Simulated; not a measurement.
# Na2MoO4 (Fd-3m): V_Na, q = +1, part 2 of 2

How does the lattice of Na2MoO4 (Fd-3m) respond to V_Na at charge +1, and which states lie at the filling edge? The model is a cell of 56 host atoms with 1 Na taken out.

Plane-wave PAW DFT, PBEsol; relaxation and single points of a defect supercell at fixed charge in a uniform background.

So far: The starting structure; Geometry, PBEsol.

## Step 2: Geometry, PBEsol (continued)

Level of this step: plane-wave PAW DFT, PBEsol; relaxation of all atoms of a defect supercell at fixed charge in a uniform background.

The steps of the relaxation:

```
step  energy less that of the first step (eV)  largest force component (eV/Å)
   1                                   0.0000                          4.7233
   2                                  -1.2494                          1.3071
   3                                  -1.4389                          0.1766
   4                                  -1.4545                          0.0732
   5                                  -1.4556                          0.0118
```

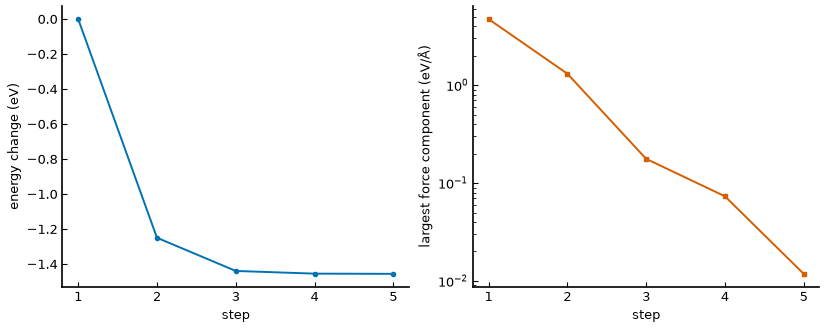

Energy and largest force along the relaxation.

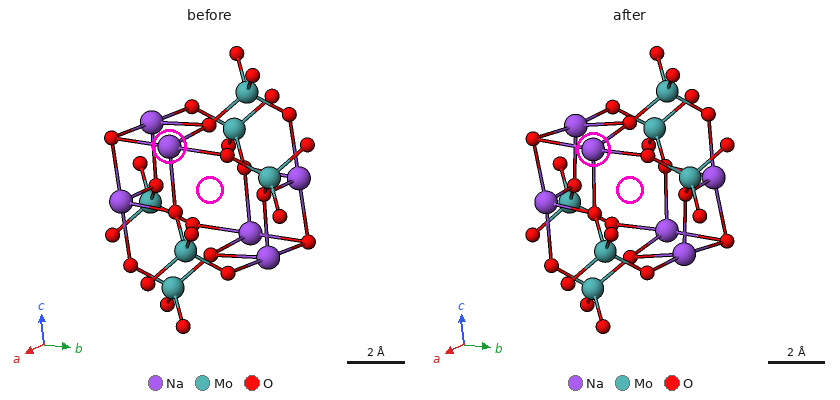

Before and after: the atoms that start within 5 Å of the centre. Na4, which moves most, is ringed if it is among them. A ring with no atom in it marks the empty centre.

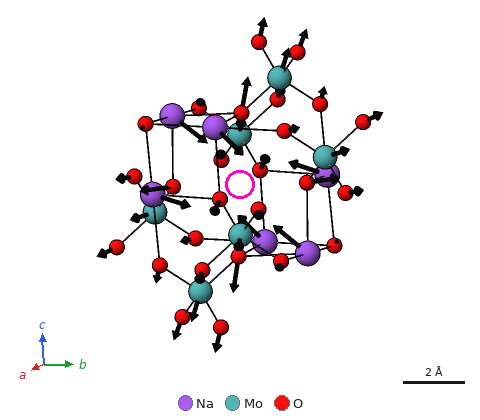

Displacements in the relaxation from the typed sites near the centre, exaggerated, the mean shift taken out; the longest in the cell stands for 0.16 Å. A ring marks the centre wherever it is empty.

The atoms that moved most (Å, from the sites as typed, ahead of the random displacement, the mean shift of all atoms taken out):

```
atom      dx      dy      dz  length
 Na4  -0.102   0.056  -0.105   0.157
 Na2   0.102  -0.053   0.102   0.153
Na10   0.053  -0.092   0.097   0.144
 Na6   0.094  -0.094   0.054   0.143
 Na9  -0.052   0.095  -0.093   0.143
 Na7  -0.093   0.091  -0.051   0.140
 O49   0.021   0.126   0.022   0.129
 O24  -0.021  -0.126  -0.020   0.129
```

The largest force component ends at 0.0118 eV/Å, within the tolerance of 0.02 eV/Å. The energy fell by 1.46 eV, counted from the randomly displaced start.

Neighbours of the ideal centre at the end:

```
atom  distance (Å)
 O33         2.502
 O53         2.507
 O29         2.508
 O43         2.509
 O24         2.513
 O49         2.518
 Na2         3.066
 Na4         3.069
 Na6         3.078
 Na9         3.078
Na10         3.081
 Na7         3.084
```

## Step 3: Levels and charges at this geometry

The relaxed structure is kept and the sampling changed to a 2×2×2 shifted mesh. This run also reports how far each state near the gap is spread.

The sampling is now a 2×2×2 shifted mesh.

File qp1.point/input.yaml:

```yaml
crystal:
  checkpoint: "../qp1.relax_smeared.run"
  host: checkpoint
total_charge: 1
basis:
  ecutwfc: 420
  xc_grid: 2
hamiltonian:
  xc: pbesol
kpoints:
  mp_grid: { grid: [2, 2, 2], shift: [0.5, 0.5, 0.5] }
scf:
  occupations: { method: fermi_dirac, width: 0.01 }
  max_iter: 100
output:
  forces: true
  eigenvalues: true
  charged_corrections:
    epsilon: 2.94
    static_epsilon: 6.43
    defect_position: [0.375, 0.625, 0.875]
  eigenstates: { localisation: true }
  populations: true
  band_densities: [{ bands: [v1, v1] }, { bands: [c1, c1] }]
  write_density: true
  write_potential: true
  volumetric_format: npy
checkpoint:
  read: "../qp1.relax_smeared.run"
  write: "../qp1.point.run"
  compress: false
  write_wavefunctions: false
  write_every: 100000
```

Started as:

```bash
$ dft run input.yaml --threads 4 --pin off --max-ram 7536MiB --backend cpu --events-out ev --progress --plain --runs-dir out
```

Numbers of over 12 decimals in the logs are rounded to 6 here.

Output:

```text
[...]
crystal.checkpoint: the structure is that of <dir>, a `relax` run, at its step 5: its result, under pbesol at a charge of 1 e; 55 atoms read, 0 with a starting moment; crystal.structure_sha256 for this input is
[...]
Crystal: 55 atoms, lattice volume = 750.032 Å³
Basis set: ecut = 420 eV, 14771 PW (Γ), exchange–correlation on 128×128×128 points (8 copies of the dense FFT grid, shifted against one another)
Bands: 274, of which v1, the nominal top of the filled ones, is band 219 counted from 1 (218 counted from 0)
Symmetry: 1 space group operations
[...]
k-points: 4 of 8 (time reversal used)
[...]
Stability of the state it starts from, as read at its close in the unpolarized treatment: not read negative (Ritz values of 1 − χ₀K, real part plus size of imaginary part, from 1.0 to 1.2, by its mixing steps under no symmetry)
[...]
iter 1 solved again at ethr=1.17e-5 eV; its pass at ethr=3.10e-3 eV (dr2=5.11e-2 eV) is discarded
[...]
SCF iter  17: F=-79298.437004 eV  HF=-79298.437004 eV  |F-HF|=5.59e-8  |Δ(HF+E_count)|=   1.75e-9  Δρ=2.30e-6  dr2=6.39e-8  ethr=2.28e-11  ⟨swp⟩=7.0  Hψ=5510  notcnv=0
SCF 1 converged in 17 iterations: F = -79298.437004 eV  dr2 = 6.39e-8
[...]
SCF converged after 17 iterations
Free energy (F): -79298.437004 eV
[...]
Internal energy: -79298.398341 eV  (E = F + TS)
E sigma→0 (E₀):  -79298.417673 eV
Entropy (-TS):   -0.038664 eV (-0.703 meV/atom)
Fermi energy:    3.812932 eV
[...]
--- Forces (eV/Å), atoms counted from 1 ---
  atom   1  Na    -0.00117069    -0.00101307    -0.00045834
  atom   2  Na    -0.00059037     0.00600776    -0.00083795
  [... 1 atom left out ...]
  atom   4  Na    -0.00039044    -0.01318897     0.00440580
  [... 1 atom left out ...]
  atom   6  Na     0.00196032     0.00242178    -0.00313867
  [... 2 atoms left out ...]
  atom   9  Na     0.00083003    -0.00250148    -0.00441304
  [... 14 atoms left out ...]
  atom  24  O     -0.03903032    -0.03519344    -0.03833252
  [... 4 atoms left out ...]
  atom  29  O     -0.01408502    -0.00512779    -0.00752042
  [... 3 atoms left out ...]
  atom  33  O     -0.00444052    -0.00248495    -0.01849169
  [... 9 atoms left out ...]
  atom  43  O      0.00281482    -0.00019887     0.02247245
  [... 5 atoms left out ...]
  atom  49  O      0.03172205     0.02734617     0.03388461
  [... 3 atoms left out ...]
  atom  53  O      0.02509692    -0.01154276    -0.00572655
  [... 2 atoms left out ...]
  max |Σ_I F_I| component: 2.65e-5 eV/Å
--- Charged-cell corrections in eV (Makov–Payne, q = +1.000 e, ε = 2.940 of the electrons, 6.430 with the ions) ---
[...]
E_corr1          = +0.764750  (monopole, q²α_M/2εL)
  F Makov-Payne    = n/a  (the rows are of the electrons' constant alone; dft place-levels tells what screens the charge)
[...]
--- Band table (eV) ---
[...]
[... further k-points left out ...]
--- Löwdin populations: 55 sites ---
  site symbol       q [e]
     0     Na      8.2506
     1     Na      8.2476
  [... 1 atom left out ...]
     3     Na      8.2476
  [... 1 atom left out ...]
     5     Na      8.2485
  [... 2 atoms left out ...]
     8     Na      8.2485
  [... 14 atoms left out ...]
    23      O      6.5944
  [... 4 atoms left out ...]
    28      O      6.5947
  [... 3 atoms left out ...]
    32      O      6.5948
  [... 9 atoms left out ...]
    42      O      6.5947
  [... 5 atoms left out ...]
    48      O      6.5945
  [... 3 atoms left out ...]
    52      O      6.5945
  [... 2 atoms left out ...]
  spilling = 0.004579 (of n_electrons = 438.000000)
--- Band densities, each state counted as filled ---
  window                                       electrons  max residual (eV)  cut levels
  bands: [v1, v1]                               2.000000             4.9e-9           1
  bands: [c1, c1]                               2.000000             4.9e-9           1
```

Run time: 71 s. Hardware: 4 threads of Arm Neoverse V1, shared host; peak memory 3.7 GiB; 4.7 min of CPU time.

In the SCF lines HF is the Harris–Foulkes energy and dr2 the Hartree energy of the density residual, in eV; the loop may stop once dr2 is under the threshold and the program's other checks hold. Hψ counts applications of the Hamiltonian.

Under PBEsol at a 2×2×2 shifted mesh the largest force component on this structure is 0.12 eV/Å, so it isn't at rest in these settings.

From eigenstates.tsv, first k-point; energies on the run's zero. The participation number counts the atoms that a state is spread over, of 55; bands count from 0.

```
spin  band  energy (eV)  occupation  participation  largest share on  share
both   214        3.756        1.99           20.7               O37   0.11
both   215        3.764        1.99           25.1               O49   0.08
both   216        3.774        1.96           28.9               O43   0.05
both   217        3.800        1.56           29.1               O33   0.05
both   218        3.811        1.12           28.8               O24   0.07
both   219        3.811        1.11           27.7               O24   0.07
both   220        8.389        0.00           10.4              Mo16   0.20
both   221        8.394        0.00           13.1              Mo22   0.17
both   222        8.402        0.00           14.6              Mo20   0.15
both   223        8.416        0.00           18.2              Mo19   0.10
both   224        8.419        0.00           22.0              Mo21   0.08
```

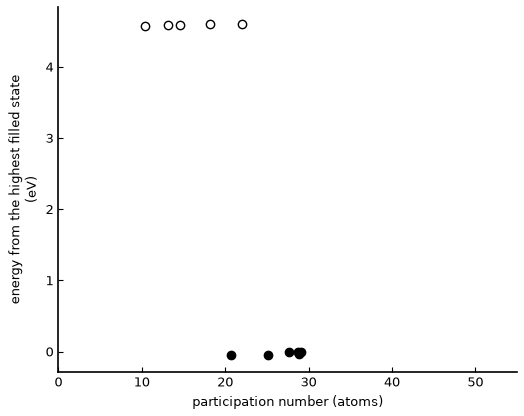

States next to the filling edge at the first k-point: energy against spread. Filled marks are occupied, open marks empty.

Löwdin populations of the atoms near the centre, and their excess over far atoms of the same element, which can also hold differences between inequivalent host sites (the log counts sites from 0):

```
atom  distance from the centre (Å)  electrons  excess
 O33                          2.50      6.595  -0.075
 O53                          2.51      6.594  -0.076
 O29                          2.51      6.595  -0.075
 O43                          2.51      6.595  -0.075
 O24                          2.51      6.594  -0.076
 O49                          2.52      6.594  -0.076
 Na2                          3.07      8.248  -0.005
 Na4                          3.07      8.248  -0.005
```

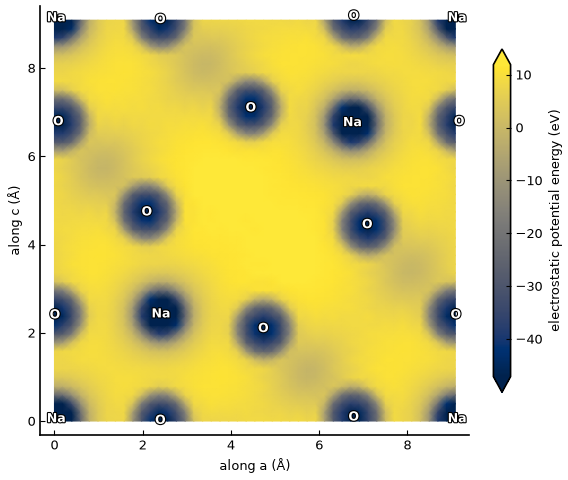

Electrostatic potential energy in the ac plane at fractional y = 0.625, through the centre, with atoms of Na and O within 0.45 Å of it. With pseudopotentials it is smooth inside the atoms' cores, unlike the true potential.

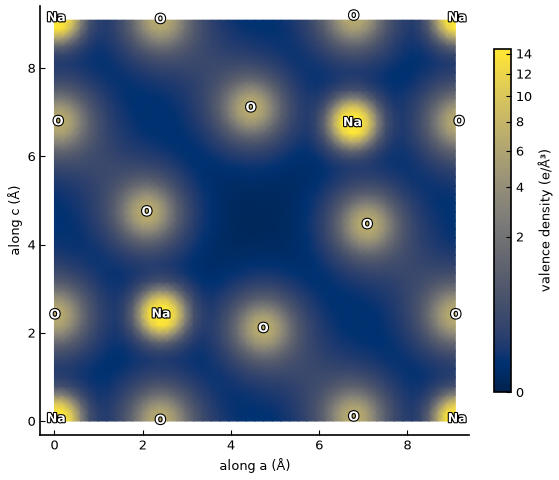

Valence density in the ac plane at fractional y = 0.625, through the centre, with atoms of Na and O within 0.45 Å of it. It is the smooth field of the valence electrons, not physical close to the nuclei. The colour scale is stretched toward low values.

From the caveats of place-levels on the PBEsol run of this state at a 2×2×2 shifted mesh, each cut to its opening words:

- charge +1: it parts from the run at its places by a charge that spreads by about 4.2 Å along one vector (1.6 Å or more is wide), by its potential at epsilon 2.94, taken [...]

## Step 4: Results

```json
{"charge": "+1", "total moment": "none, the run has no spin polarisation", "energy over the lowest state of this charge, uncorrected": "0.05 eV", "energy gained in the first finished relaxation of this state as set up": "1.46 eV, from the randomly displaced start", "largest displacement from the ideal sites": "0.16 Å", "atoms nearest to the centre": "O 2.50, O 2.51, O 2.51, O 2.51, O 2.51, O 2.52 Å", "states at the filling edge": "filled in part"}
```

What this shows: At charge +1 the cell relaxes by 1.46 eV from its start (a figure that depends in part on that start) in its first finished relaxation; after the last one (PBEsol) atoms stand up to 0.16 Å from the ideal sites. place-levels (PBEsol) holds charge +1 at 2 μB (lowest) and 0 μB (0.04 eV over the lowest), and puts (+1/0) at 0.00 eV (with band filling) above the valence top, with a gap of 4.45 eV. Another run of this charge, with another spin or start, lies 0.05 eV lower under PBEsol at a 2×2×2 shifted mesh, a margin that sampling or further relaxation can turn. The energy fell by 1.456 eV from the randomly displaced start; against the sites as typed, Na4 ends farthest off, by 0.16 Å, once the mean shift is taken out. Under PBEsol at a 2×2×2 shifted mesh, some levels at the filling edge are filled in part, under a smearing of 0.01 eV. Fixed occupations did not converge here, and a width of 0.01 eV did. What this leaves open: PBEsol makes the gap too small and tends to spread out bound carriers; force components of up to 0.12 eV/Å remain in a run at the final settings.

[Logs are printed without paths, hosts, clocks, repeated set-up lines and the standing remarks that a program may print on its own settings, such as how far it seeks lower states.]

[Hosts, paths, dates, database ids (printed as entryN), source tags and the programs' standing remarks are cut or masked in the printed files.]

[A defect's name tells the site on which it was built; relaxed atoms can leave that site.]

[For some hosts the program warned that the k-mesh of the response run may be too coarse for force constants and the static dielectric constant; such warnings are not shown here.]
